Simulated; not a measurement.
## EuO: which magnetic order is lowest

Does EuO prefer parallel or opposed moments?

Method: PBE with U = 6 eV on Eu f; plane-wave spin-polarised DFT, collinear, default PAW files, self-consistent single point.

### 1. Starting point

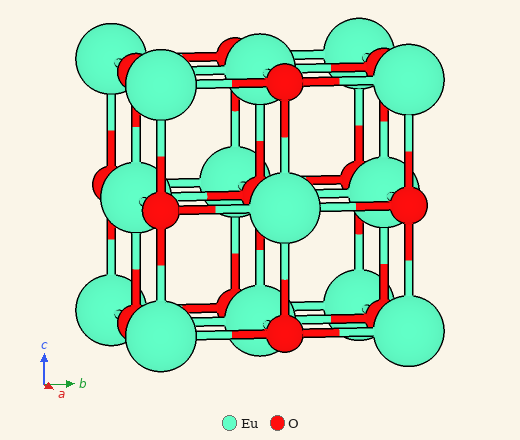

Start, viewed slightly off an axis; europium green, oxygen red. This picture shows the conventional cell, with its axes. Some periodic images of atoms are drawn too.

### 2. Order 1, typed as ferro +

The first start has every moment pointing the same way.

input.yaml

```yaml
crystal:
  lattice:
    - [0.0, 2.57195, 2.57195]
    - [2.57195, 0.0, 2.57195]
    - [2.57195, 2.57195, 0.0]
  atoms:
    - { symbol: Eu, position: [0.0, 0.0, 0.0], spin: 7.0 }
    - { symbol: O, position: [0.5, 0.5, 0.5] }
magnetization:
  spin_polarized: true
kpoints:
  mp_grid: { grid: [10, 10, 10] }
hamiltonian:
  xc: pbe
  hubbard: { sites: [{ species: Eu, l: f, u_eff: 6.0 }] }
scf:
  occupations: { method: fermi_dirac, width: 0.1 }
  lower_state_search: "off"
checkpoint:
  write: ground.run
  compress: false
  write_wavefunctions: false
  write_every: 100000
```

On the command line:

```
> dft run input.yaml --threads 2 --pin off --max-ram 5120MiB --backend cpu --events-out ev --progress --plain --runs-dir out
```

Numbers of over 12 decimals in the logs are rounded to 6 here.

The program printed:

```text
Eu: projections on atomic orbitals take those of the free atom [Kr 4d10] 4f7 5s2 5p6 5d0 6s2, of charge +0.00 (hamiltonian.pseudopotentials.projection_atoms); the dataset's partial waves leave at most 1.0e-3 of an orbital's norm unspanned inside its sphere
O: projections on atomic orbitals take those of the free atom [He] 2s2 2p4, of charge +0.00 (hamiltonian.pseudopotentials.projection_atoms); the dataset's partial waves leave at most 1.9e-8 of an orbital's norm unspanned inside its sphere
Engine: dft, aarch64-unknown-linux-gnu
Pseudopotentials: kind: paw
Pseudopotential: Eu, paw, valence charge 17, recommended cutoff 420 eV (normal), Eu.paw
Pseudopotential: O, paw, valence charge 6, recommended cutoff 420 eV (normal), O.paw
Functional definition: PBE
  parameter kappa = 0.804
  parameter beta = 0.066725
  exchange = pbe_x(kappa = kappa, mu = beta*pi^2/3)
  correlation = pbe_c(beta = beta)
Crystal: 2 atoms, lattice volume = 34.027 Å³
Basis set: ecut = 420 eV, 645 PW (Γ)
Bands: 19, of which v1, the nominal top of the filled ones, is band 12 counted from 1 (11 counted from 0)
Symmetry: 48 space group operations
Space group: Fm-3m (ITA 225), of the structure as read, at distance tolerance 3.2e-5 Å
Magnetic group: BNS 225.116 (UNI 1618), of the structure as read, at distance tolerance 3.2e-5 Å
k-points: 47 of 1000
Non-local potential: Eu, projectors of the file, l = 0: 3, l = 1: 2, l = 2: 2, l = 3: 3
Non-local potential: O, projectors of the file, l = 0: 2, l = 1: 2, l = 2: 1
PAW form: soft (Blöchl's): semilocal exchange-correlation on the pseudo side does not see the compensation charge
PAW one-centre angular grid: Eu, 590 points (default); XC on 64 Gauss nodes
PAW one-centre angular grid: O, 110 points (default); XC on 64 Gauss nodes
Initial density: superposition of atomic densities (chi_scale 0.1, normalization cell)
Starting moments: Σ|m| = 7 μB on 1 of 2 sites
Initial wavefunctions: pseudopotential atomic-orbital guess
Functional: x = pbe(κ = 0.804, μ = 0.219515), c = pbe(β = 0.066725)
SCF iter   1: F=—  HF=-9335.642231 eV  |F-HF|=—  |Δ(HF+E_count)|=         —  Δρ=3.48e-1 (↑3.48e-1 ↓2.74e-1)  dr2=7.13e0  dr2_m=2.91e1  M=7.000 μB ∫|m|=7.203 μB  β_m=1.00  ethr=3.10e-3  ⟨swp⟩=5.2  Hψ=7233  notcnv=0
preconditioner: auto → none  [insulator: Δε(μ)=1.776 eV  Ē_g=14.884 eV  σ=0.100 eV  W_gap=1.00  n_scr=14 (ndim 8)  ℏωp=29.2 eV  f_vac=0.000  D(μ)=0.00/eV (n_scr^D=0)  ε∞_Penn≈4.8]
SCF iter   2: F=—  HF=-9328.093519 eV  |F-HF|=—  |Δ(HF+E_count)|=    7.55e0  Δρ=5.06e-2 (↑5.06e-2 ↓3.13e-2)  dr2=3.98e-1  dr2_m=3.77e-1  M=7.000 μB ∫|m|=7.221 μB  β_m=1.00  ethr=3.10e-3  ⟨swp⟩=3.1  Hψ=5137  notcnv=0  defer=94
SCF iter   3: F=—  HF=-9330.565917 eV  |F-HF|=—  |Δ(HF+E_count)|=    2.47e0  Δρ=1.74e-2 (↑1.74e-2 ↓1.08e-2)  dr2=1.44e-1  dr2_m=1.40e-2  M=7.000 μB ∫|m|=7.204 μB  β_m=1.00  ethr=1.73e-3  ⟨swp⟩=3.6  Hψ=3848  notcnv=0  defer=102
SCF iter   4: F=—  HF=-9333.760291 eV  |F-HF|=—  |Δ(HF+E_count)|=    3.19e0  Δρ=7.63e-3 (↑7.37e-3 ↓7.63e-3)  dr2=1.56e-2  dr2_m=9.57e-3  M=7.000 μB ∫|m|=7.204 μB  β_m=0.30  ethr=6.25e-4  ⟨swp⟩=3.1  Hψ=3847  notcnv=0  defer=109
Mixer restart at iter 4: flushing history
spin-set hold released at iteration 4 (site moments contracting): the magnetisation degrees of freedom join the quasi-Newton model from the next iteration; the mixer history was flushed
SCF iter   5: F=—  HF=-9335.183619 eV  |F-HF|=—  |Δ(HF+E_count)|=    1.42e0  Δρ=8.36e-3 (↑4.90e-3 ↓8.36e-3)  dr2=1.45e-2  dr2_m=9.51e-3  M=7.000 μB ∫|m|=7.199 μB  β_m=0.65  ethr=6.79e-5  ⟨swp⟩=2.4  Hψ=3706  notcnv=0  defer=113
SCF iter   6: F=—  HF=-9336.595009 eV  |F-HF|=—  |Δ(HF+E_count)|=    1.41e0  Δρ=1.95e-2 (↑1.95e-2 ↓6.09e-3)  dr2=1.23e-1  dr2_m=2.84e-2  M=7.000 μB ∫|m|=7.197 μB  β_m=0.49  ethr=6.31e-5  ⟨swp⟩=4.2  Hψ=5461  notcnv=0  defer=137
SCF iter   7: F=—  HF=-9336.552694 eV  |F-HF|=—  |Δ(HF+E_count)|=   4.23e-2  Δρ=3.47e-3 (↑3.47e-3 ↓2.81e-3)  dr2=1.88e-4  dr2_m=3.04e-3  M=7.000 μB ∫|m|=7.194 μB  β_m=0.69  ethr=6.31e-5  ⟨swp⟩=3.0  Hψ=4155  notcnv=0  defer=134
SCF iter   8: F=—  HF=-9336.555960 eV  |F-HF|=—  |Δ(HF+E_count)|=   3.27e-3  Δρ=1.01e-3 (↑8.13e-4 ↓1.01e-3)  dr2=2.54e-4  dr2_m=2.02e-4  M=7.000 μB ∫|m|=7.196 μB  β_m=0.81  ethr=8.16e-7  ⟨swp⟩=2.8  Hψ=3192  notcnv=0  defer=124
SCF iter   9: F=—  HF=-9336.556488 eV  |F-HF|=—  |Δ(HF+E_count)|=   5.28e-4  Δρ=1.49e-3 (↑1.49e-3 ↓1.06e-3)  dr2=1.90e-3  dr2_m=7.99e-5  M=7.000 μB ∫|m|=7.194 μB  β_m=0.54  ethr=8.16e-7  ⟨swp⟩=3.0  Hψ=3299  notcnv=0  defer=123  recentre
SCF iter  10: F=—  HF=-9336.556037 eV  |F-HF|=—  |Δ(HF+E_count)|=   4.51e-4  Δρ=1.14e-4 (↑6.31e-5 ↓1.14e-4)  dr2=1.75e-6  dr2_m=1.87e-6  M=7.000 μB ∫|m|=7.196 μB  β_m=0.68  ethr=8.16e-7  ⟨swp⟩=2.5  Hψ=3152  notcnv=0  defer=123
SCF iter  11: F=—  HF=-9336.556038 eV  |F-HF|=—  |Δ(HF+E_count)|=   1.24e-6  Δρ=2.03e-5 (↑2.03e-5 ↓1.20e-5)  dr2=7.05e-8  dr2_m=5.99e-8  M=7.000 μB ∫|m|=7.196 μB  β_m=0.84  ethr=4.35e-10  ⟨swp⟩=7.2  Hψ=9739  notcnv=0
SCF iter  12: F=-9336.556038 eV  HF=-9336.556038 eV  |F-HF|=7.00e-10  |Δ(HF+E_count)|=   6.07e-8  Δρ=7.23e-6 (↑7.23e-6 ↓5.11e-6)  dr2=7.41e-9  dr2_m=1.03e-8  M=7.000 μB ∫|m|=7.196 μB  ethr=3.06e-10  ⟨swp⟩=1.4  Hψ=4944  notcnv=0
SCF 1 converged in 12 iterations: F = -9336.556038 eV  dr2 = 7.41e-9
  greatest PAW one-centre occupation: 1.000 electrons in one spin orbital (limit 2), on the Eu atom at site 0 (counted from 0), in its partial waves of l = 0
SCF converged after 12 iterations
Magnetization: 7.0000 μB (15.0000 up, 8.0000 down)
Absolute magnetization: 7.1962 μB (∫|ρ↑−ρ↓|, with the PAW one-centre terms)
Spin contamination: 0.0135 ħ² per cell (⟨S²⟩ above its minimum at these occupations)
Per-site moments (μB) at R_I (Å): [(6.753404, 1.060929), (-0.084981, 1.060929)]
Free energy (F): -9336.556038 eV
Harris-Foulkes:  -9336.556038 eV  (|F-HF|=7.00e-10)
Internal energy: -9336.554306 eV  (E = F + TS)
E sigma→0 (E₀):  -9336.555172 eV
Entropy (-TS):   -0.001732 eV (-0.866 meV/atom)
Fermi energy:    12.960843 eV
--- Per-component energies (eV) ---
  E_band       = 53.653984
  E_kinetic    = 528.092752
  E_local      = -1967.022183  (includes V_loc(G=0)·N_el)
  E_nonlocal   = 526.624753
  E_hartree    = 773.546550
  E_xc         = -252.540632
  E_vxc        = -299.074188  (∫ρ·V_xc dr)
  E_hubbard    = 0.221957  (on-site DFT+U / exact-exchange correction)
  E_vhub       = -20.453756  (the Hubbard potential's part of the band-sum identity)
  E_paw        = -6548.684994  (= ΣΔE_a)
  E_vpaw       = -261.613322  (= ΣTr[D̂ρ^β])
  E_aug_tail   = 0.002409  (compensation charges beyond the density's cutoff)
  E_ewald      = -2396.794917
  E_smearing   = -0.001732  (= −TS)
  E_closure    = 0.000000  (closes the sum)
  Σ components = -9336.556038   (vs F -9336.556038, Δ=0.00e0)
Occupation matrices written to <dir>
```

Elapsed: 3.9 s, on 2 threads of Arm Neoverse V1, shared host; peak memory 0.33 GiB; 6.6 s of CPU time.

Site moment by atom:

| atom | site moment (μB) |
| --- | --- |
| Eu1 | 6.75 |
| O2 | -0.08 |

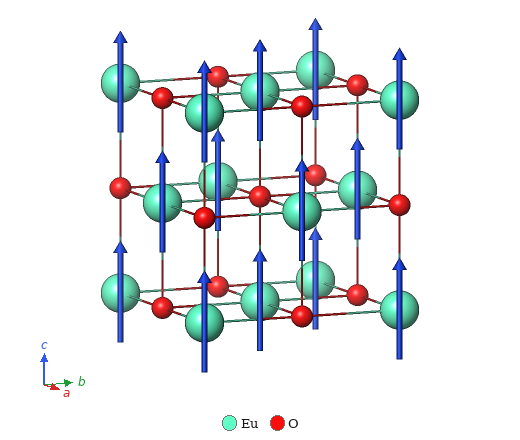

Site moment as arrows, the longest 6.75 μB. Up and down stand for the sign. Arrows give size and sign along the axis of quantisation, drawn up and down the page. Some periodic images of atoms are drawn too.

The run ends ferromagnetic, with moments up to 6.75 μB.

### 3. Order 2, typed as antiferro q=(0,1/2,1/2) +−

Wavevectors q are in fractions of the reciprocal vectors of the first cell as typed.

Now an order with opposed moments, at the same cutoff and smearing.

The cell is doubled to 4 atoms to hold this order.

input.yaml, the sections that differ from step 2:

```yaml
crystal:
  lattice:
    - [0.0, 2.57195, 2.57195]
    - [5.1439, 0.0, 5.1439]
    - [5.1439, 2.57195, 2.57195]
  atoms:
    - { symbol: Eu, position: [0.0, 0.0, 0.0], spin: 7.0 }
    - { symbol: Eu, position: [0.0, 0.5, 0.0], spin: -7.0 }
    - { symbol: O, position: [0.5, 0.0, 0.5] }
    - { symbol: O, position: [0.5, 0.5, 0.5] }
kpoints:
  mp_grid: { grid: [10, 5, 10] }
# magnetization, hamiltonian, scf, checkpoint: as in step 2
```

The program printed:

```text
[...]
Crystal: 4 atoms, lattice volume = 68.053 Å³
Basis set: ecut = 420 eV, 1297 PW (Γ)
Bands: 36, of which v1, the nominal top of the filled ones, is band 23 counted from 1 (22 counted from 0)
Symmetry: 16 space group operations
[...]
k-points: 63 of 500
[...]
Starting moments: Σ|m| = 14 μB on 2 of 4 sites
Starting magnetic order: antiferromagnet; a translation exchanges its spin sublattices: spin-degenerate at every k-point
[...]
SCF iter   1: F=—  HF=-18671.617636 eV  |F-HF|=—  |Δ(HF+E_count)|=         —  Δρ=3.15e-1 (↑3.15e-1 ↓3.15e-1)  dr2=1.44e1  dr2_m=5.85e1  M=0.000 μB ∫|m|=14.129 μB  β_m=1.00  ethr=3.10e-3  ⟨swp⟩=5.0  Hψ=8069  notcnv=0  defer=11
[...]
spin=Collinear: Resta preconditioning applied to the charge; magnetization (m = ρ↑ − ρ↓) channel mixes plain (no charge-response kernel on spin).
SCF iter   2: F=—  HF=-18655.992272 eV  |F-HF|=—  |Δ(HF+E_count)|=    1.56e1  Δρ=4.97e-2 (↑4.97e-2 ↓4.97e-2)  dr2=2.77e0  dr2_m=9.89e-1  M=0.000 μB ∫|m|=14.083 μB  β_m=1.00  ethr=3.10e-3  ⟨swp⟩=3.1  Hψ=6382  notcnv=0  defer=436
[...]
SCF iter  15: F=-18673.069006 eV  HF=-18673.069006 eV  |F-HF|=1.03e-9  |Δ(HF+E_count)|=   1.11e-8  Δρ=1.68e-6 (↑1.68e-6 ↓1.68e-6)  dr2=1.69e-9  dr2_m=1.15e-9  M=0.000 μB ∫|m|=14.040 μB  ethr=1.87e-10  ⟨swp⟩=3.0  Hψ=5273  notcnv=0
SCF 1 converged in 15 iterations: F = -18673.069006 eV  dr2 = 1.69e-9
[...]
SCF converged after 15 iterations
Magnetization: 0.0000 μB (23.0000 up, 23.0000 down)
Absolute magnetization: 14.0416 μB (∫|ρ↑−ρ↓|, with the PAW one-centre terms)
[...]
Per-site moments (μB) at R_I (Å): [(6.740712, 1.060929), (-6.740712, 1.060929), (0.029546, 1.060929), (-0.029546, 1.060929)]
Free energy (F): -18673.069006 eV
[...]
Internal energy: -18673.068000 eV  (E = F + TS)
E sigma→0 (E₀):  -18673.068503 eV
Entropy (-TS):   -0.001007 eV (-0.252 meV/atom)
Fermi energy:    13.063311 eV
[...]
Occupation matrices written to <dir>
```

Run time: 10 s. Hardware: 2 threads; peak memory 0.56 GiB; 19 s of CPU time.

Site moment by atom:

| atom | site moment (μB) |
| --- | --- |
| Eu1 | 6.74 |
| Eu2 | -6.74 |
| O3 | 0.03 |
| O4 | -0.03 |

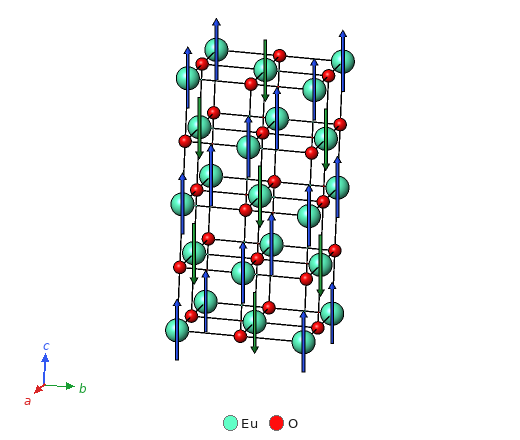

Site moment as arrows, the longest 6.74 μB. Up and down stand for the sign. Arrows give size and sign along the axis of quantisation, drawn up and down the page. The two directions have two colours. 1×1×2 conventional cells are drawn. Some periodic images of atoms are drawn too.

The run ends antiferromagnetic, with moments up to 6.74 μB, 10.8 meV an atom above the first run in free energy.

### 4. Start 3: antiferro q=(0,0,1/2) +−

The density is converged from the given moments; the state reached depends on that start.

This order needs a doubled cell of 4 atoms.

This run holds the same structure in another cell (b 7.275 → 3.637 Å, c 6.300 → 7.275 Å, α 30.0 → 60.0°, β 54.7 → 60.0°).

input.yaml, the sections that differ from step 3:

```yaml
crystal:
  lattice:
    - [0.0, 2.57195, 2.57195]
    - [2.57195, 0.0, 2.57195]
    - [5.1439, 5.1439, 0.0]
  atoms:
    - { symbol: Eu, position: [0.0, 0.0, 0.0], spin: 7.0 }
    - { symbol: Eu, position: [0.0, 0.0, 0.5], spin: -7.0 }
    - { symbol: O, position: [0.5, 0.5, 0.25] }
    - { symbol: O, position: [0.5, 0.5, 0.75] }
kpoints:
  mp_grid: { grid: [10, 10, 5] }
# magnetization, hamiltonian, scf, checkpoint: as in step 3
```

The program printed:

```text
[...]
Crystal: 4 atoms, lattice volume = 68.053 Å³
Basis set: ecut = 420 eV, 1297 PW (Γ)
Bands: 36, of which v1, the nominal top of the filled ones, is band 23 counted from 1 (22 counted from 0)
Symmetry: 12 space group operations
[...]
k-points: 58 of 500
[...]
Starting moments: Σ|m| = 14 μB on 2 of 4 sites
[...]
Per-site moments (μB) at R_I (Å): [(6.745540, 1.060929), (-6.745540, 1.060929), (3.6478541945796154e-16, 1.060929), (-3.952305116650552e-16, 1.060929)]
Free energy (F): -18673.071361 eV
[...]
Internal energy: -18673.070489 eV  (E = F + TS)
E sigma→0 (E₀):  -18673.070925 eV
Entropy (-TS):   -0.000872 eV (-0.218 meV/atom)
Fermi energy:    13.044980 eV
[...]
Occupation matrices written to <dir>
[key lines of the parts left out:]
SCF converged after 13 iterations
Magnetization: 0.0000 μB (23.0000 up, 23.0000 down)
```

Wall time 7.6 s (2 threads); peak memory 0.52 GiB.

Site moment by atom:

```
atom  site moment (μB)
 Eu1              6.75
 Eu2             -6.75
  O3              0.00
  O4              0.00
```

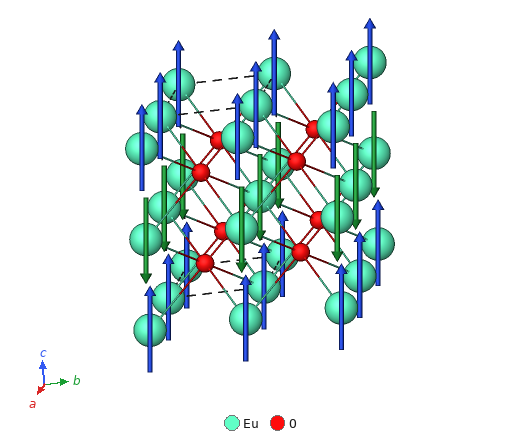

Site moment as arrows, the longest 6.75 μB. Up and down stand for the sign. Arrows give size and sign along the axis of quantisation, drawn up and down the page. The two directions have two colours. Bonds to atoms that aren't drawn are left out. 2×2×1 cells are drawn. Some periodic images of atoms are drawn too.

The run ends antiferromagnetic, with moments up to 6.75 μB, 10.2 meV an atom above the first run in free energy.

### 5. Energies of the orders

Lowest of the starts tried; no proof of the ground state. Ranking, by row:

| typed order | final state | order kept | energy over the lowest (meV an atom) | energy (meV a magnetic atom) | largest moment (μB) | net moment (μB a cell) | atoms |
| --- | --- | --- | --- | --- | --- | --- | --- |
| ferro + | ferromagnetic | yes | 0 | 0 | 6.753 | 7 | 2 |
| antiferro q=(0,0,1/2) +- | antiferromagnetic | yes | 10.18 | 20.36 | 6.746 | 0 | 4 |
| antiferro q=(0,1/2,1/2) +- | antiferromagnetic | yes | 10.77 | 21.54 | 6.741 | 0 | 4 |

### 6. Against a Heisenberg model

Couplings from a run on the lowest state (constrained moments), the nearest shells, then any above a tenth of the largest J:

```csv
pair,distance (Å),mean J (meV),range within the shell (meV)
Eu–Eu,3.64,1.38,0
Eu–Eu,5.14,0.362,0
Eu–Eu,6.30,0.0141,0
Eu–Eu,7.27,0.0120,0
Eu–Eu,8.13,0.0129,0
Eu–Eu,8.91,1.3e-4,0
Eu–Eu,9.62,0.00103,0
Eu–Eu,10.29,0.00379,0
```

With E = −Σ J e·e over ordered pairs, summed pair by pair out to 10.91 Å, the orders cost (meV a magnetic atom):

```
               typed order  self-consistent  from the couplings
                   ferro +              0.0                 0.0
  antiferro q=(0,0,1/2) +-             20.4                21.7
antiferro q=(0,1/2,1/2) +-             21.5                23.1
```

### 7. What came out

| Quantity | Value |
| --- | --- |
| lowest state found | ferromagnetic (typed ferro +) |
| largest site moment in that state | 6.75 μB |
| net moment a cell in that state | 7 μB |
| next state | antiferromagnetic, 20.4 meV a magnetic atom higher |

Of the runs that finished, the ferromagnetic state from the start «ferro +» lies lowest, with moments up to 6.75 μB, 20 meV a magnetic atom below the next, an antiferromagnetic state. The moments on Eu change by no more than 1 % between the orders, so they keep their size. The couplings rank the orders as the self-consistent runs do; the largest miss is 1.58 meV, on an order at 21.5 meV.

**Limits.** Only 3 distinct end states were reached, which is no proof of the ground state: further patterns and wavevectors are not in the ranking. The cell is a database entry; whether it is the phase that this substance takes at low temperature was not checked, so the results belong to this structure alone. The program's own search for lower states was off in the run that this rests on. The 4f shell is half filled, so it carries no orbital moment to first order.

[Logs and program files are shortened in this print: banners, set-up blocks, solver, clock and traceback lines can be left out without a mark of their own.]

[Logs are printed without paths, hosts, clocks, repeated set-up lines and the standing remarks that a program may print on its own settings, such as how far it seeks lower states.]

[Hosts, paths, dates, database ids (printed as entryN), source tags and the programs' standing remarks are cut or masked in the printed files.]

[Where a cell is said to come from a database of computed structures, the database is the Materials Project.]
